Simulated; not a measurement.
# Charge state −3 of V_Th in ThCl4 (I4_1/amd), part 2 of 2

How does the lattice of ThCl4 (I4_1/amd) respond to V_Th at charge −3, and which states lie at the filling edge? The model is a cell of 80 host atoms with 1 Th taken out.

Plane-wave PAW DFT, PBEsol; relaxation and single points of a defect supercell at fixed charge in a uniform background.

So far: The structure; Relaxation, PBEsol.

## Step 2: Relaxation, PBEsol (continued)

Level of this step: plane-wave PAW DFT, PBEsol; relaxation of all atoms of a supercell at fixed charge in a uniform background; PAW set soft_1.

Relaxation path:

```
step  energy less that of the first step (eV)  largest force component (eV/Å)
   1                                   0.0000                          3.1708
   2                                  -2.2207                          0.9698
   3                                  -2.5313                          0.1743
   4                                  -2.6090                          0.0715
   5                                  -2.3949                          0.4735
   6                                  -2.6300                          0.0184
   7                                  -2.6323                          0.0148
   8                                  -2.6337                          0.0180
   9                                  -2.6350                          0.0246
  10                                  -2.6360                          0.0187
  11                                  -2.6360                          0.0187
```

Relaxation step 5 was tried and not accepted.

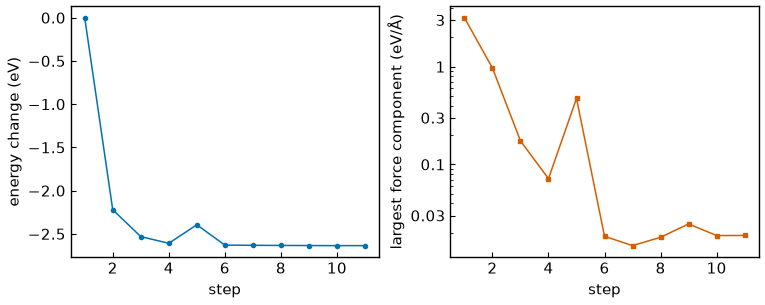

Energy and largest force along the relaxation.

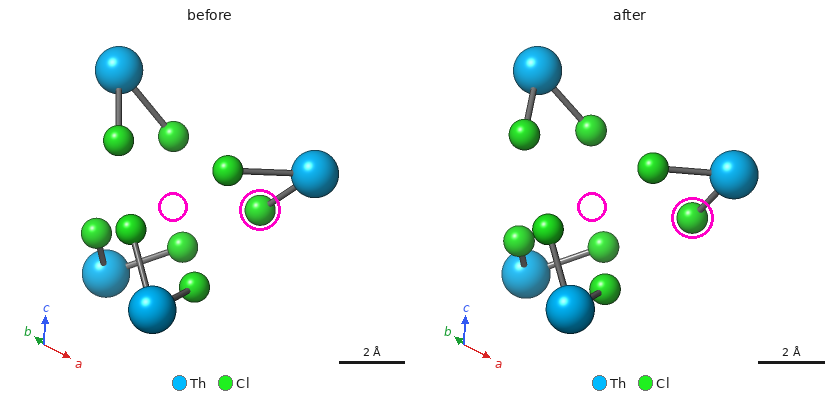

Before and after: the atoms that start within 5 Å of the centre. Cl75, which moves most, is ringed if it is among them. A ring with no atom in it marks the empty centre.

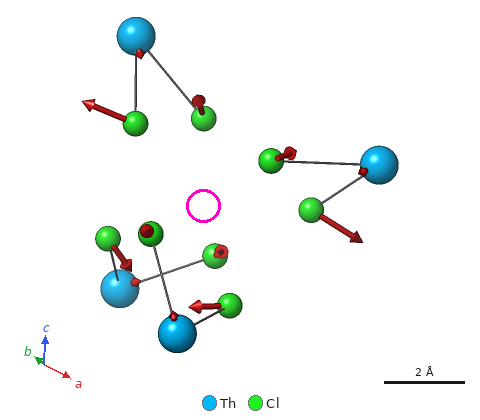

Displacements in the relaxation from the typed sites near the centre, exaggerated, the mean shift taken out; the longest in the cell stands for 0.43 Å. A ring marks the centre wherever it is empty.

The atoms that moved most (Å, from the sites as typed, ahead of the random displacement, the mean shift of all atoms taken out):

```
atom      dx      dy      dz  length
Cl75  -0.215   0.161   0.334   0.429
Cl10  -0.161   0.200  -0.332   0.419
Cl67   0.210  -0.156   0.323   0.416
Cl14   0.155  -0.196  -0.320   0.406
 Cl9  -0.152  -0.027   0.253   0.296
Cl74   0.030   0.151  -0.252   0.296
Cl48  -0.031  -0.145  -0.254   0.294
Cl53   0.142   0.031   0.253   0.292
```

The largest force component ends at 0.0187 eV/Å, within the tolerance of 0.02 eV/Å. The energy fell by 2.64 eV, counted from the randomly displaced start.

Neighbours of the ideal centre at the end:

```
atom  distance (Å)
 Cl9         2.702
Cl74         2.707
Cl48         2.709
Cl53         2.710
Cl14         3.243
Cl67         3.248
Cl10         3.258
Cl75         3.263
```

## Step 3: Single point

The energy is taken again at one point at (¼, ¼, ¼), on the same structure. This run also reports how far each state near the gap is spread, and the spin density at the nuclei.

The sampling is now one point at (¼, ¼, ¼).

qm3_M1.semi/input.yaml

```yaml
crystal:
  checkpoint: "../qm3_M1.relax.run"
  host: checkpoint
total_charge: -3
basis:
  ecutwfc: 420
  xc_grid: 2
hamiltonian:
  xc: pbesol
  pseudopotentials: { kind: paw, paw: { folder: soft_1 }, xc_functional: pbe }
kpoints:
  mp_grid: { grid: [1, 1, 1], shift: [0.25, 0.25, 0.25] }
magnetization:
  spin_polarized: true
  initial_magnetization: 1
  spin_locking: { lock_magnetization: hard }
scf:
  occupations: { method: fermi_dirac, width: 0.01 }
  max_iter: 100
output:
  forces: true
  charged_corrections:
    epsilon: [4.05, 4.05, 3.65]
    static_epsilon: [11.69, 11.69, 6.61]
    defect_position: [0.5, 0.5, 0.5]
  eigenvalues: true
  eigenstates: { localisation: true }
  populations: true
  efg: {}
  write_density: true
  write_potential: true
  volumetric_format: npy
checkpoint:
  read: "../qm3_M1.relax.run"
  write: "../qm3_M1.semi.run"
  compress: false
  write_wavefunctions: false
  write_every: 100000
```

Launch:

```bash
> dft run input.yaml --threads 8 --pin off --max-ram 17899MiB --backend cpu --events-out ev --progress --plain --runs-dir out
```

Numbers of over 12 decimals in the logs are rounded to 6 here.

Output:

```text
[...]
crystal.checkpoint: the structure is that of <dir>, a `relax` run, at its step 11: its result, under pbesol at a charge of -3 e; 79 atoms read, 0 with a starting moment; crystal.structure_sha256 for this input is
Th: projections on atomic orbitals take those of the free atom [Xe 4f14 5d10] 5f0 6s2 6p6 6d2 7s2, of charge +0.00 (hamiltonian.pseudopotentials.projection_atoms); [...]
Th: output.efg is read without spin–orbit coupling, which moves field gradients at and beside such atoms by some per cent and up to a factor of two; PAW files take it under magnetization.noncollinear and magnetization.spin_orbit
[...]
Crystal: 79 atoms, lattice volume = 2140.224 Å³
Basis set: ecut = 420 eV, 41909 PW (Γ), exchange–correlation on 192×192×192 points (8 copies of the dense FFT grid, shifted against one another)
Bands: 395, of which v1, the nominal top of the filled ones, is band 316 counted from 1 (315 counted from 0)
Symmetry: 1 space group operations
[...]
k-points: 1
[...]
Starting moments: Σ|m| = 1 μB on 79 of 79 sites; this step starts from the density that it was given
[...]
SCF iter  13: F=-263962.973809 eV  HF=-263962.973809 eV  |F-HF|=5.88e-9  |Δ(HF+E_count)|=   5.30e-9  Δρ=3.38e-7 (↑5.76e-8 ↓3.38e-7)  dr2=8.07e-9  dr2_m=5.26e-10  M=1.000 μB ∫|m|=1.091 μB  ethr=2.39e-12  ⟨swp⟩=8.0  Hψ=4241  notcnv=0
SCF 1 converged in 13 iterations: F = -263962.973809 eV  dr2 = 8.07e-9
[...]
SCF converged after 13 iterations
Stability checked in part: among states of this total moment the steps that led to this state did not find it unstable. No probe was made; neither looks for a lower state of another moment (fixed_total_moment; see scf.lower_state_search)
Magnetization: 1.0000 μB (316.0000 up, 315.0000 down)
Absolute magnetization: 1.0925 μB (∫|ρ↑−ρ↓|, with the PAW one-centre terms)
[...]
Per-site moments (μB) at R_I (Å): [(-0.00247244, 1.059663), (0.000112919, 1.105853), (0.017111, 1.108489), [... 76 left out ...]
Free energy (F): -263962.973809 eV
[...]
Internal energy: -263962.967172 eV  (E = F + TS)
E sigma→0 (E₀):  -263962.970490 eV
Entropy (-TS):   -0.006637 eV (-0.084 meV/atom)
Fermi energy:    4.291691 (↑ 5.792335, ↓ 4.291691) eV
[...]
--- Forces (eV/Å), atoms counted from 1 ---
  atom   1  Th     0.01643762     0.01937093    -0.08247092
  atom   2  Th     0.00970871    -0.01029517     0.00351541
  [... 6 atoms left out ...]
  atom   9  Cl     0.02249577     0.05777744    -0.02409885
  atom  10  Cl    -0.05251668    -0.01664167     0.01933191
  [... 3 atoms left out ...]
  atom  14  Cl     0.05698643     0.01497136     0.01883266
  [... 6 atoms left out ...]
  atom  21  Th     0.01811426     0.00973892     0.08878567
  [... 9 atoms left out ...]
  atom  31  Th    -0.01272078    -0.01852643    -0.09780978
  [... 16 atoms left out ...]
  atom  48  Cl     0.05919491     0.02286021     0.02084441
  [... 4 atoms left out ...]
  atom  53  Cl    -0.02156060    -0.06143680    -0.02862941
  [... 13 atoms left out ...]
  atom  67  Cl    -0.01612064    -0.05307407    -0.01819144
  [... 6 atoms left out ...]
  atom  74  Cl    -0.06234833    -0.02227088     0.03112078
  atom  75  Cl     0.01825343     0.05688818    -0.02020058
  [... 4 atoms left out ...]
  max |Σ_I F_I| component: 8.96e-5 eV/Å
--- PAW observables at the nuclei: V_zz in 10²¹ V/m², potentials from the cell's mean, atoms counted from 1 ---
  [... 16 lines on atoms farther from the defect left out ...]
  atom   9  Cl V_zz =    -4.247813   η = 0.6847   by run symmetry: allowed
            electrostatic potential = -1776.475664 V   contact ρ = 24199.827494 e/Å³   contact ρ_s (e/Å³): all electrons +0.053542, valence +0.117654
  atom  10  Cl V_zz =    +2.336076   η = 0.1597   by run symmetry: allowed
[...]
atom  14  Cl V_zz =    +2.409669   η = 0.1837   by run symmetry: allowed
[...]
atom  21  Th V_zz =   -22.765262   η = 0.3565   by run symmetry: allowed
[...]
atom  31  Th V_zz =   -22.888787   η = 0.3386   by run symmetry: allowed
[...]
atom  48  Cl V_zz =    -4.210183   η = 0.6648   by run symmetry: allowed
[...]
atom  53  Cl V_zz =    -4.033638   η = 0.6122   by run symmetry: allowed
[...]
atom  67  Cl V_zz =    +2.388991   η = 0.1824   by run symmetry: allowed
[...]
atom  74  Cl V_zz =    -4.221716   η = 0.6883   by run symmetry: allowed
[...]
atom  75  Cl V_zz =    +2.297582   η = 0.1484   by run symmetry: allowed
[...]
F Makov-Payne    = n/a  (the rows are of the electrons' constant alone; dft place-levels tells what screens the charge)
[...]
--- Band table (eV) ---
[...]
--- Löwdin populations: 79 sites ---
  site symbol       q [e]    m [muB]
     0     Th     11.3598    -0.0090
     1     Th     11.3279     0.0003
  [... 6 atoms left out ...]
     8     Cl      7.1692     0.1521
     9     Cl      7.1786     0.0755
  [... 3 atoms left out ...]
    13     Cl      7.1779     0.0790
  [... 6 atoms left out ...]
    20     Th     11.3595    -0.0091
  [... 9 atoms left out ...]
    30     Th     11.3597    -0.0092
  [... 16 atoms left out ...]
    47     Cl      7.1700     0.1502
  [... 4 atoms left out ...]
    52     Cl      7.1710     0.1446
  [... 13 atoms left out ...]
    66     Cl      7.1781     0.0779
  [... 6 atoms left out ...]
    73     Cl      7.1684     0.1520
    74     Cl      7.1804     0.0728
  [... 4 atoms left out ...]
  spilling = 0.003239 (of n_electrons = 631.000000)
```

Wall time 1.8 min (8 threads of Arm Neoverse V2, shared host); peak memory 7.6 GiB.

The column dr2 measures how far the density is from self-consistency, as an energy; F and HF (Harris–Foulkes) agree once it is small.

Under PBEsol at one point at (¼, ¼, ¼) the largest force component on this structure is 0.10 eV/Å.

From eigenstates.tsv, first k-point; energies on the run's zero. The participation number counts the atoms that a state is spread over, of 79; bands count from 0.

```
spin  band  energy (eV)  occupation  participation  largest share on  share
down   309        3.740        1.00           14.2              Cl53   0.14
down   310        3.761        1.00           10.3               Cl9   0.15
down   311        3.801        1.00           14.0              Cl48   0.13
down   312        4.219        1.00           11.6              Cl48   0.12
down   313        4.229        1.00           10.7              Cl53   0.12
down   314        4.269        0.90           10.5              Cl74   0.13
down   315        4.314        0.10           10.3               Cl9   0.14
down   316        7.465        0.00            6.1              Th12   0.35
down   317        7.475        0.00            5.8              Th12   0.36
down   318        7.476        0.00            5.8              Th12   0.36
down   319        7.493        0.00            5.3              Th12   0.38
  up   310        3.701        1.00            8.0              Cl48   0.26
  up   311        3.753        1.00           17.5              Cl53   0.12
  up   312        4.059        1.00           11.1              Cl67   0.15
  up   313        4.068        1.00            9.8              Cl14   0.18
  up   314        4.095        1.00           10.7              Cl75   0.13
  up   315        4.125        1.00           11.1              Cl53   0.15
  up   316        7.465        0.00            6.1              Th12   0.35
  up   317        7.474        0.00            5.8              Th12   0.35
  up   318        7.476        0.00            5.8              Th12   0.36
  up   319        7.492        0.00            5.3              Th12   0.38
  up   320        7.510        0.00            7.9              Th12   0.26
```

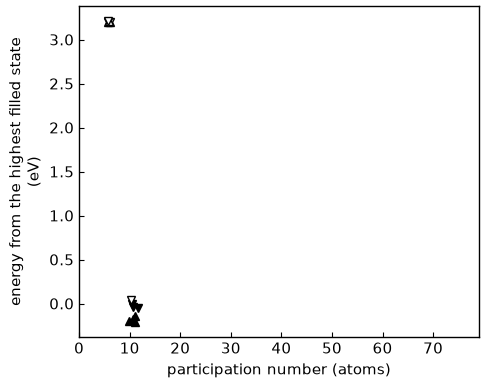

States next to the filling edge at the first k-point: energy against spread. Filled marks are occupied, open marks empty; triangles up and down are the spins.

Löwdin populations of the atoms near the centre, and their excess over far atoms of the same element, which can also hold differences between inequivalent host sites (the log counts sites from 0):

```
atom  distance from the centre (Å)  electrons  excess
 Cl9                          2.70      7.169  -0.007
Cl74                          2.71      7.168  -0.008
Cl48                          2.71      7.170  -0.006
Cl53                          2.71      7.171  -0.005
Cl14                          3.24      7.178   0.002
Cl67                          3.25      7.178   0.002
Cl10                          3.26      7.179   0.002
Cl75                          3.26      7.180   0.004
```

The largest moments in the atoms' spheres: Cl9 0.12, Cl74 0.12, Cl48 0.12, Cl53 0.12, Cl14 0.06, Cl67 0.06 μB.

Contact couplings A = (2/3) μ0 ge μB gN μN ρs / (2S h), for each element's most abundant magnetic isotope:

```
atom  isotope  distance from the centre (Å)  contact spin density (e/Å³)  A (MHz)
Th31    229Th                          4.54                       -0.244     -5.2
Th21    229Th                          4.53                       -0.243     -5.2
 Th1    229Th                          4.54                       -0.239     -5.1
Th71    229Th                          4.54                       -0.231     -4.9
 Cl9     35Cl                          2.70                       0.0535      3.5
Cl74     35Cl                          2.71                       0.0535      3.5
Cl48     35Cl                          2.71                       0.0527      3.4
Cl77     35Cl                          5.87                       0.0513      3.3
 Cl3     35Cl                          5.86                       0.0512      3.3
Cl45     35Cl                          5.87                       0.0511      3.3
```

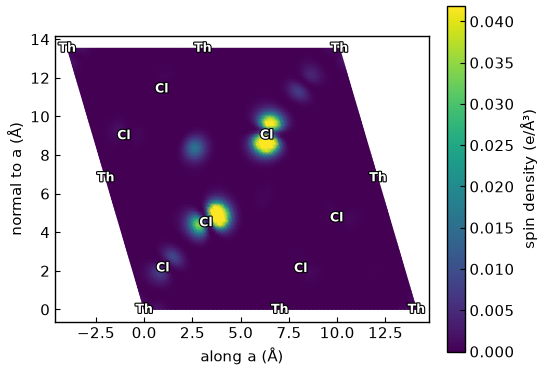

Spin density in the ac plane at fractional y = 0.500, through the centre, with atoms of Cl and Th within 0.45 Å of it.

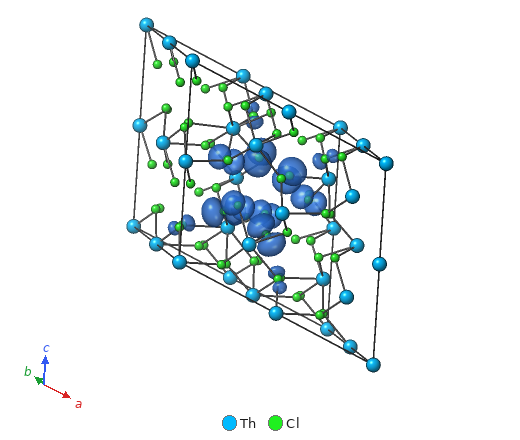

Surface of spin density = 0.0061 e/Å³, which holds about 70 % of the integral of its size. Bonds to atoms that aren't drawn are left out.

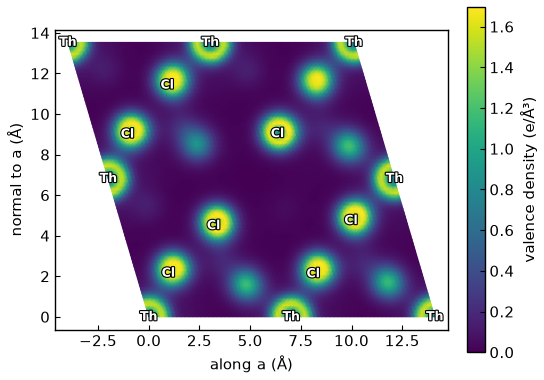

Valence density in the ac plane at fractional y = 0.500, through the centre, with atoms of Cl and Th within 0.45 Å of it. It is the smooth field of the valence electrons, not physical close to the nuclei.

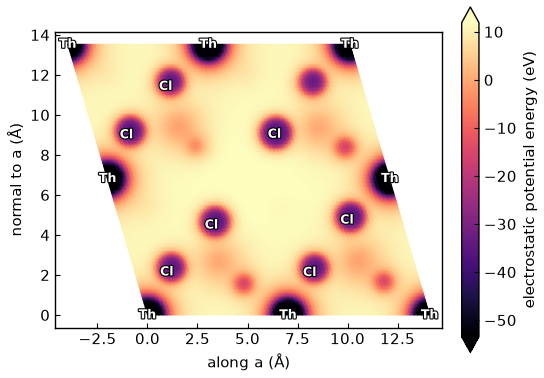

Electrostatic potential energy in the ac plane at fractional y = 0.500, through the centre, with atoms of Cl and Th within 0.45 Å of it. With pseudopotentials it is smooth inside the atoms' cores, unlike the true potential.

## Step 4: Summary of results

| Property | Result |
| --- | --- |
| charge | −3 |
| total moment | 1.00 μB, locked in the input |
| energy gained in the first finished relaxation of this state as set up | 2.64 eV, from the randomly displaced start |
| largest displacement from the ideal sites | 0.43 Å |
| atoms nearest to the centre | Cl 2.70, Cl 2.71, Cl 2.71, Cl 2.71, Cl 3.24, Cl 3.25, Cl 3.26, Cl 3.26 Å |
| states at the filling edge | filled in part |
| largest moment in an atom's sphere | 0.12 μB on Cl9, 2.7 Å from the centre; 3 others come within a tenth of that |

**Reading.** At charge −3 the cell relaxes by 2.64 eV from its start (a figure that depends in part on that start) in its first finished relaxation; after the last one (PBEsol) atoms stand up to 0.43 Å from the ideal sites. The energy fell by 2.636 eV from the randomly displaced start; against the sites as typed, Cl75 ends farthest off, by 0.43 Å, once the mean shift is taken out. Under PBEsol at one point at (¼, ¼, ¼), some levels at the filling edge are filled in part, under a smearing of 0.01 eV. Keep in mind: one k-point off the zone centre stands for the whole zone; PBEsol makes the gap too small and tends to spread out bound carriers; spin–orbit coupling, which can matter with heavy atoms, is left out.

[Logs are printed without paths, hosts, clocks, repeated set-up lines and the standing remarks that a program may print on its own settings, such as how far it seeks lower states.]

[Hosts, paths, dates, database ids (printed as entryN), source tags and the programs' standing remarks are cut or masked in the printed files.]

[A defect's name tells the site on which it was built; relaxed atoms can leave that site.]

[For some hosts the program warned that the k-mesh of the response run may be too coarse for force constants and the static dielectric constant; such warnings are not shown here.]
